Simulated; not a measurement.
# ε₂ of LiF: r²SCAN, LDA and PBE compared

Griceite (LiF), cubic, space group Fm3̄m (No. 225), with a = 4.028 Å. The same cell was run with r²SCAN, LDA and PBE on 12 × 12 × 12 k-points, for independent particles. The plot shows ε₂.

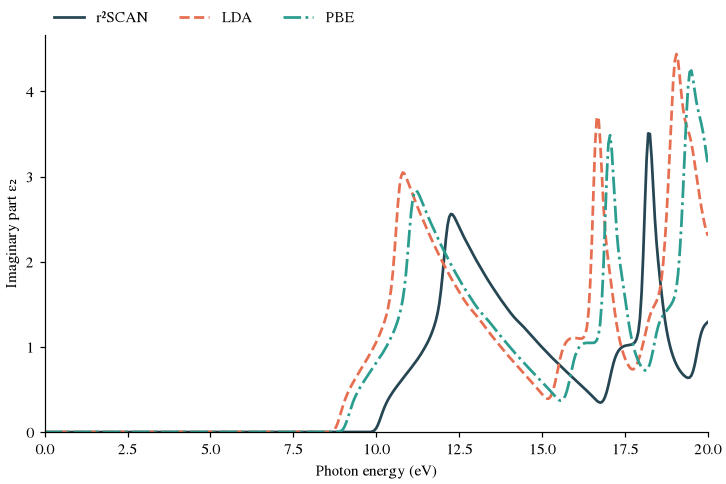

| functional | smallest vertical gap (eV) | ε∞ | one peak of ε₂ (eV) |
| --- | --- | --- | --- |
| r²SCAN | 10.06 | 1.98 | 18.2 |
| LDA | 8.84 | 2.15 | 16.7 |
| PBE | 9.09 | 2.09 | 17.0 |

r²SCAN opens the widest vertical gap, 10.06 eV, 1.22 eV more than LDA, and has the lowest ε∞. Moved up by 1.55 eV, the curve of LDA stays within 12 % of the tallest peak from that of r²SCAN. Small bumps can be left over from the k-mesh. The attraction between electron and hole is left out; with a gap this wide it binds excitons that shape the first part of a measured spectrum. Local fields are left out. All of these functionals as a rule give too small a gap.

Unless a measurement is named, the values are calculated.

What the underlying runs cost (SCF and optical response, LiF, 2 atoms, k-mesh 10×10×10, dense mesh 12×12×12), all on 4 threads of Intel Xeon 6975P-C (Granite Rapids), shared host:

| level | cutoff | wall time |
| --- | --- | --- |
| PBE | 420 eV | 1.3 s |
| LDA | 420 eV | 1.3 s |
| r2SCAN | 500 eV | 2 s |
